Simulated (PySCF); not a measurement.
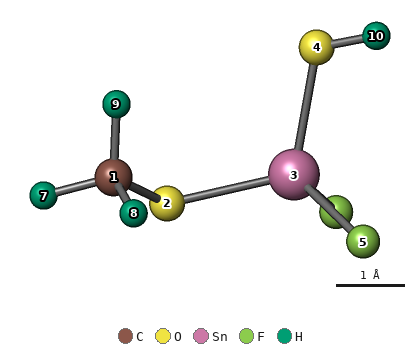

Figure 1. The structure (ball-and-stick view, seen at a tilt; atoms are numbered from 1 in the order of the input). Sticks mark near contacts.

**Run report: CH4F2O2Sn, energy and gradient calculation**

System: CH4F2O2Sn, SMILES C[O][Sn]([OH])([F])[F].
Method: PBE0/STO-3G, RKS (PySCF 2.14.0).

The geometry comes from this level: PBE0-D4/def2-TZVP. Figures and captions count atoms from 1; the log counts them from 0 in places.

### Log
```
PySCF version 2.14.0

[INPUT] num. atoms = 10
[INPUT] num. electrons = 94
[INPUT] charge = 0
[INPUT] spin (= nelec alpha-beta = 2S) = 0
[INPUT] symmetry False subgroup None
[INPUT] Mole.unit = angstrom
[INPUT] Symbol           X                Y                Z      unit          X                Y                Z       unit  Magmom
[INPUT]  1 C     -0.221400000000  -1.747900000000   0.213800000000 AA   -0.418385363979  -3.303052293127   0.404023445432 Bohr   0.0
[INPUT]  2 O     -0.437300000000  -0.567100000000   0.972600000000 AA   -0.826377234272  -1.071663685241   1.837947628752 Bohr   0.0
[INPUT]  3 Sn    -0.145800000000   1.165100000000   0.197900000000 AA   -0.275522068962   2.201719907731   0.373976800051 Bohr   0.0
[INPUT]  4 O      1.600500000000   1.320800000000  -0.610300000000 AA    3.024506662366   2.495950265326  -1.153299853822 Bohr   0.0
[INPUT]  5 F     -1.437500000000   1.593100000000  -1.131500000000 AA   -2.716481304062   3.010522689045  -2.138225109945 Bohr   0.0
[INPUT]  6 F     -0.398100000000   2.433900000000   1.575800000000 AA   -0.752299970189   4.599404414579   2.977830427090 Bohr   0.0
[INPUT]  7 H     -0.359800000000  -2.589800000000   0.894600000000 AA   -0.679923459619  -4.894012717399   1.690548991036 Bohr   0.0
[INPUT]  8 H     -0.942300000000  -1.842800000000  -0.604600000000 AA   -1.780688927178  -3.482387302348  -1.142528414912 Bohr   0.0
[INPUT]  9 H      0.792600000000  -1.797300000000  -0.195900000000 AA    1.497796926330  -3.396404763681  -0.370197347802 Bohr   0.0
[INPUT] 10 H      1.632200000000   1.980800000000  -1.309600000000 AA    3.084410980515   3.743169507538  -2.474785332730 Bohr   0.0

nuclear repulsion = 707.093070087819
number of shells = 30
number of NR pGTOs = 168
number of NR cGTOs = 56
basis = sto-3g
ecp = {}

******** <class 'pyscf.dft.rks.RKS'> ********
method = RKS
initial guess = minao
damping factor = 0
level_shift factor = 0
DIIS = <class 'pyscf.scf.diis.CDIIS'>
diis_start_cycle = 1
diis_space = 8
diis_damp = 0
SCF conv_tol = 1e-10
SCF conv_tol_grad = None
SCF max_cycles = 50
direct_scf = True
direct_scf_tol = 1e-13
XC library pyscf.dft.libxc version 7.0.0
    S. Lehtola, C. Steigemann, M. J.T. Oliveira, and M. A.L. Marques.,  SoftwareX 7, 1–5 (2018)
XC functionals = pbe0
radial grids:
    Treutler-Ahlrichs [JCP 102, 346 (1995); DOI:10.1063/1.469408] (M4) radial grids

becke partition: Becke, JCP 88, 2547 (1988); DOI:10.1063/1.454033
pruning grids: <function nwchem_prune>
grids dens level: 5
symmetrized grids: False
atomic radii adjust function: <function treutler_atomic_radii_adjust>
small_rho_cutoff = 0
Set gradient conv threshold to 1e-05
Initial guess from minao.
tot grids = 357856
init E= -6333.8213743973
  HOMO = -0.57218151556787  LUMO = -0.417568709461924  gap/eV = 4.20723
cycle= 1 E= -6349.68492039185  delta_E= -15.9  |g|= 0.701  |ddm|= 3.96
  HOMO = -0.00829478404765027  LUMO = 0.213155127239646  gap/eV = 6.02596
cycle= 2 E= -6349.76349049037  delta_E= -0.0786  |g|= 0.598  |ddm|= 2.02
  HOMO = -0.130484622353805  LUMO = 0.146034025170167  gap/eV = 7.52446
cycle= 3 E= -6349.8827728571  delta_E= -0.119  |g|= 0.127  |ddm|= 1.05
  HOMO = -0.133369413722218  LUMO = 0.139482004622802  gap/eV = 7.42467
cycle= 4 E= -6349.8877221198  delta_E= -0.00495  |g|= 0.0504  |ddm|= 0.292
  HOMO = -0.142183189156773  LUMO = 0.136758111011578  gap/eV = 7.59038
cycle= 5 E= -6349.88882877122  delta_E= -0.00111  |g|= 0.00428  |ddm|= 0.0988
  HOMO = -0.14183645179144  LUMO = 0.137339344486725  gap/eV = 7.59676
cycle= 6 E= -6349.88883470723  delta_E= -5.94e-06  |g|= 0.00195  |ddm|= 0.00975
  HOMO = -0.141745503434576  LUMO = 0.137386097960104  gap/eV = 7.59556
cycle= 7 E= -6349.88883620628  delta_E= -1.5e-06  |g|= 0.000472  |ddm|= 0.00421
  HOMO = -0.141834264309934  LUMO = 0.137378697424748  gap/eV = 7.59777
cycle= 8 E= -6349.88883630252  delta_E= -9.62e-08  |g|= 0.000118  |ddm|= 0.00105
  HOMO = -0.141813000617566  LUMO = 0.137374606838023  gap/eV = 7.59708
cycle= 9 E= -6349.88883630807  delta_E= -5.55e-09  |g|= 9.02e-06  |ddm|= 0.000205
  HOMO = -0.141811747577384  LUMO = 0.137374242933853  gap/eV = 7.59704
cycle= 10 E= -6349.88883630808  delta_E= -9.09e-12  |g|= 6.77e-06  |ddm|= 2.63e-05
  HOMO = -0.141810644933595  LUMO = 0.137374356630355  gap/eV = 7.59701
```

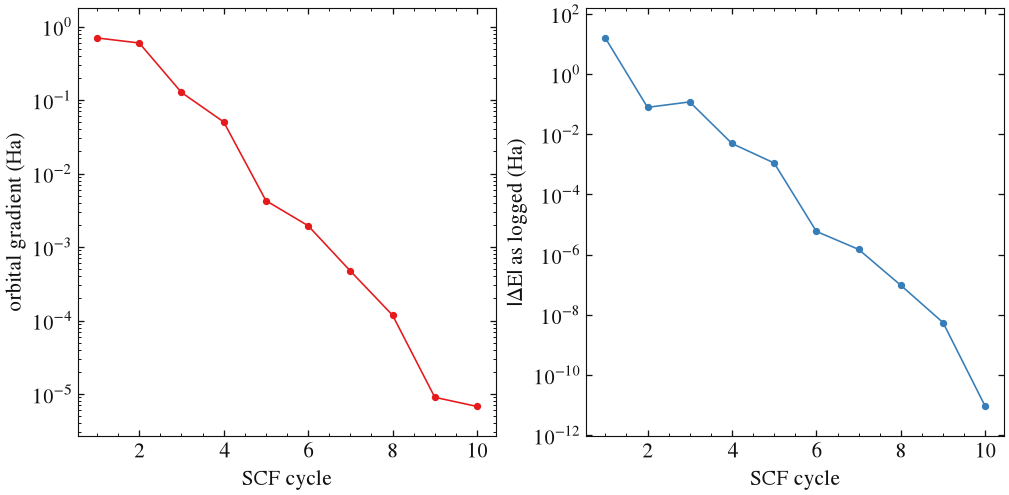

Figure 2. Convergence of the self-consistent field: orbital gradient and size of the energy change against the SCF cycle. The residual falls at every step.

```
Extra cycle  E= -6349.88883630808  delta_E= 1.82e-12  |g|= 9.39e-06  |ddm|= 2.76e-05
converged SCF energy = -6349.88883630808
Final energy -6349.888836308078

******** <class 'pyscf.grad.rks.Gradients'> for <class 'pyscf.dft.rks.RKS'> ********
unit = Eh/Bohr
grid_response = False
--------------- RKS gradients ---------------
         x                y                z
0 C    -0.0014660837    -0.0138300552    -0.0001225633
1 O     0.0055931373    -0.0115880789    -0.0235704243
2 Sn    -0.0006962227    -0.0075257334     0.0172711059
3 O    -0.0096726792     0.0465798411    -0.0452711098
4 F     0.0024073506    -0.0000442652     0.0004616753
5 F     0.0004755744    -0.0007968327    -0.0051773426
6 H     0.0009099616     0.0136867551    -0.0043948285
7 H     0.0058486041     0.0073189607     0.0124687330
8 H    -0.0106052497     0.0073986368     0.0082556865
9 H     0.0072847901    -0.0411809103     0.0401480457
----------------------------------------------
**** SCF Summaries ****
Total Energy =                       -6349.888836308077771
Nuclear Repulsion Energy =             707.093070087819115
One-electron Energy =               -10195.151492821438296
Two-electron Energy =                 3138.169586425541638
Two-electron Coulomb Energy =         3344.834686853930634
DFT Exchange-Correlation Energy =     -206.665100428388939
HOMO-LUMO gap [eV] =                     7.597010848550963
**** MO energy ****
MO #1   energy= -1020.0151935559   occ= 2
MO #2   energy= -149.446691416774  occ= 2
MO #3   energy= -142.054899687911  occ= 2
MO #4   energy= -142.054788902539  occ= 2
MO #5   energy= -142.054723757139  occ= 2
MO #6   energy= -27.7472575301705  occ= 2
MO #7   energy= -25.0457155793672  occ= 2
MO #8   energy= -25.0452940255905  occ= 2
MO #9   energy= -25.0449743372088  occ= 2
MO #10  energy= -24.3275116263573  occ= 2
MO #11  energy= -24.3161495886052  occ= 2
MO #12  energy= -18.8712584649494  occ= 2
MO #13  energy= -18.8513777255428  occ= 2
MO #14  energy= -17.1042862946226  occ= 2
MO #15  energy= -17.1042173613081  occ= 2
MO #16  energy= -17.1039069722442  occ= 2
MO #17  energy= -17.1036374837525  occ= 2
MO #18  energy= -17.1035623029117  occ= 2
MO #19  energy= -10.0858314798416  occ= 2
MO #20  energy= -4.15959406712241  occ= 2
MO #21  energy= -3.04005404230806  occ= 2
MO #22  energy= -3.03930057380189  occ= 2
MO #23  energy= -3.03824744876329  occ= 2
MO #24  energy= -1.03894362245067  occ= 2
MO #25  energy= -1.02959429850552  occ= 2
MO #26  energy= -0.94133516099148  occ= 2
MO #27  energy= -0.922811978333323 occ= 2
MO #28  energy= -0.661176517671695 occ= 2
MO #29  energy= -0.618132159576919 occ= 2
MO #30  energy= -0.61521923920656  occ= 2
MO #31  energy= -0.612550811606043 occ= 2
MO #32  energy= -0.612450543917652 occ= 2
MO #33  energy= -0.603432209330538 occ= 2
MO #34  energy= -0.433384792606446 occ= 2
MO #35  energy= -0.411384668924219 occ= 2
MO #36  energy= -0.393119225291889 occ= 2
MO #37  energy= -0.364782325999986 occ= 2
MO #38  energy= -0.305266859096343 occ= 2
MO #39  energy= -0.262084148779076 occ= 2
MO #40  energy= -0.222469071196119 occ= 2
MO #41  energy= -0.203823174103832 occ= 2
MO #42  energy= -0.175400744595245 occ= 2
MO #43  energy= -0.174283455741369 occ= 2
MO #44  energy= -0.165335580416644 occ= 2
MO #45  energy= -0.157319715254072 occ= 2
MO #46  energy= -0.149178166838172 occ= 2
MO #47  energy= -0.141810644933595 occ= 2
MO #48  energy= 0.137374356630355  occ= 0
MO #49  energy= 0.250467899510635  occ= 0
MO #50  energy= 0.26269199007959   occ= 0
MO #51  energy= 0.264390449382309  occ= 0
MO #52  energy= 0.423919100904154  occ= 0
MO #53  energy= 0.46051489043756   occ= 0
MO #54  energy= 0.473593521425016  occ= 0
MO #55  energy= 0.477551918382181  occ= 0
MO #56  energy= 0.509036392707543  occ= 0
 ** Mulliken pop on meta-lowdin orthogonal AOs  **
 ** Mulliken pop  **
pop of  0 C 1s            1.99963
pop of  0 C 2s            1.04434
pop of  0 C 2px           1.06089
pop of  0 C 2py           0.94766
pop of  0 C 2pz           1.02030
pop of  1 O 1s            1.99988
pop of  1 O 2s            1.73158
pop of  1 O 2px           1.84235
pop of  1 O 2py           1.15892
pop of  1 O 2pz           1.55377
pop of  2 Sn 1s           2.00000
pop of  2 Sn 2s           1.99998
pop of  2 Sn 3s           1.99980
pop of  2 Sn 4s           1.99924
pop of  2 Sn 5s           1.04381
pop of  2 Sn 2px          2.00000
pop of  2 Sn 2py          2.00000
pop of  2 Sn 2pz          2.00000
pop of  2 Sn 3px          1.99995
pop of  2 Sn 3py          1.99995
pop of  2 Sn 3pz          1.99995
pop of  2 Sn 4px          1.99923
pop of  2 Sn 4py          1.99924
pop of  2 Sn 4pz          1.99921
pop of  2 Sn 5px          0.69266
pop of  2 Sn 5py          0.70197
pop of  2 Sn 5pz          0.68175
pop of  2 Sn 3dxy         2.00000
pop of  2 Sn 3dyz         1.99999
pop of  2 Sn 3dz^2        2.00000
pop of  2 Sn 3dxz         1.99999
pop of  2 Sn 3dx2-y2      1.99998
pop of  2 Sn 4dxy         1.99856
pop of  2 Sn 4dyz         1.99011
pop of  2 Sn 4dz^2        1.99780
pop of  2 Sn 4dxz         1.99123
pop of  2 Sn 4dx2-y2      1.98810
pop of  3 O 1s            1.99988
pop of  3 O 2s            1.73533
pop of  3 O 2px           1.51042
pop of  3 O 2py           1.59544
pop of  3 O 2pz           1.50377
pop of  4 F 1s            1.99997
pop of  4 F 2s            1.92467
pop of  4 F 2px           1.71436
pop of  4 F 2py           1.89708
pop of  4 F 2pz           1.69567
pop of  5 F 1s            1.99996
pop of  5 F 2s            1.92157
pop of  5 F 2px           1.91317
pop of  5 F 2py           1.70190
pop of  5 F 2pz           1.68351
pop of  6 H 1s            0.95282
pop of  7 H 1s            0.96712
pop of  8 H 1s            0.96449
pop of  9 H 1s            0.87710
 ** Mulliken atomic charges  **
charge of    0C =     -0.07282
charge of    1O =     -0.28650
charge of    2Sn =      0.91752
charge of    3O =     -0.34483
charge of    4F =     -0.23175
charge of    5F =     -0.22011
charge of    6H =      0.04718
charge of    7H =      0.03288
charge of    8H =      0.03551
charge of    9H =      0.12290
Dipole moment(X, Y, Z, Debye):  0.27247,  0.10645, -1.19929
```

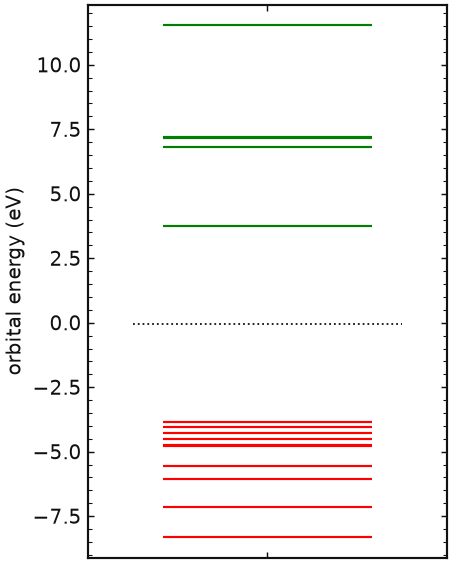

Figure 3. Orbital energies near the frontier; the dotted line parts filled from empty levels, and levels within 0.02 eV of each other stand side by side. Highest filled −3.86 eV, lowest empty 3.74 eV, 7.60 eV apart.

This output came from the following input.

### Input file (input.py)
```python
import pyscf.grad
from pyscf import gto, dft

mol = gto.Mole()
mol.atom = [
    ('C', (-0.221400, -1.747900, 0.213800)),
    ('O', (-0.437300, -0.567100, 0.972600)),
    ('Sn', (-0.145800, 1.165100, 0.197900)),
    ('O', (1.600500, 1.320800, -0.610300)),
    ('F', (-1.437500, 1.593100, -1.131500)),
    ('F', (-0.398100, 2.433900, 1.575800)),
    ('H', (-0.359800, -2.589800, 0.894600)),
    ('H', (-0.942300, -1.842800, -0.604600)),
    ('H', (0.792600, -1.797300, -0.195900)),
    ('H', (1.632200, 1.980800, -1.309600)),
]
mol.basis = 'sto-3g'
mol.verbose = 4
mol.charge = 0
mol.spin = 0
mol.max_memory = 1860
mol.build()

ks = dft.RKS(mol, xc='pbe0')
ks.grids.level = 5
ks.conv_tol = 1e-10
ks.kernel()
if not ks.converged:
    ks = ks.newton().run(ks.mo_coeff, ks.mo_occ)

e_final = ks.e_tot
print('Final energy', e_final)
grad = ks.Gradients().kernel()
ks.analyze()
```

Run as:
```bash
OMP_NUM_THREADS=1 python input.py
```

### Results in brief

```csv
quantity,value
outcome,converged
total energy,−6349.888836 hartree
basis functions,56
largest force,3.377 eV/Å
HOMO,−3.86 eV
LUMO,3.74 eV
dipole moment,1.23 D
hardware,"1 thread of Intel Xeon @ 2.70GHz, 189 GiB of memory available, shared host"
wall time,33 s
peak memory,0.58 GiB
```

### Notes

The record of the run, not the program, notes: no relativistic term for heavy atoms.
